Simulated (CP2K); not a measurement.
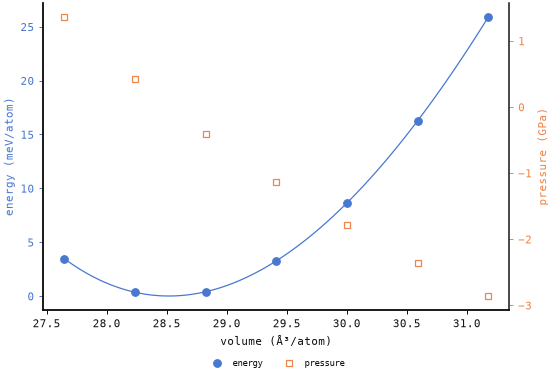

The plot gives the computed energy and pressure against volume for CuCl₂, space group P4/mmm (No. 123).

Cell as given: a = 4.521 Å, b = 4.521 Å, c = 4.318 Å, α = 90.00°, β = 90.00°, γ = 90.00°; 3 atoms.

Method: DFT in Gaussian orbitals with a plane-wave density, no spin polarisation; energies at scaled volumes of the given cell, shape and fractions fixed, counted from the fit's minimum, third-order Birch-Murnaghan fit (CP2K 2026.2). Level: PBEsol.

k mesh 6×6×6; occupations Fermi–Dirac; smearing width 0.05 eV; potentials GTH PBE with UZH TZVP basis; density cutoff 6123 eV; program settings ngrids 5, basis sets Cu TZVP-MOLOPT-PBE-GTH-q11, basis sets Cl TZVP-MOLOPT-PBE-GTH-q7, cutoff ry 450 Ry, rel cutoff ry 60 Ry.

Question: How stiff is the solid, and where is its volume at rest?

Answer: A third-order Birch–Murnaghan fit gives V0 = 28.52 Å³/atom, B0 = 39.4 GPa and B′ = 4.5.

Question: Read off the course of the pressure.

Answer: It falls from 1.36 GPa at volume 27.65 Å³/atom to −2.86 GPa at 31.18 Å³/atom, and changes sign near 28.53 Å³/atom.

Caveats: shape and atomic fractions are frozen while scaling, which makes layered, chain and framework solids too stiff.

The computed values:

```json
{"volume (Å³/atom)": "27.65", "energy (meV/atom)": "3.45", "pressure (GPa)": "1.36"}
{"volume (Å³/atom)": "28.24", "energy (meV/atom)": "0.37", "pressure (GPa)": "0.42"}
{"volume (Å³/atom)": "28.82", "energy (meV/atom)": "0.39", "pressure (GPa)": "-0.41"}
{"volume (Å³/atom)": "29.41", "energy (meV/atom)": "3.25", "pressure (GPa)": "-1.14"}
{"volume (Å³/atom)": "30.00", "energy (meV/atom)": "8.65", "pressure (GPa)": "-1.79"}
{"volume (Å³/atom)": "30.59", "energy (meV/atom)": "16.28", "pressure (GPa)": "-2.36"}
{"volume (Å³/atom)": "31.18", "energy (meV/atom)": "25.89", "pressure (GPa)": "-2.86"}
```

Timing: the PBEsol equation of state behind this (3 atoms in its input) took 3 min (wall time) on one thread of Arm Neoverse V2. The host was shared with other jobs.
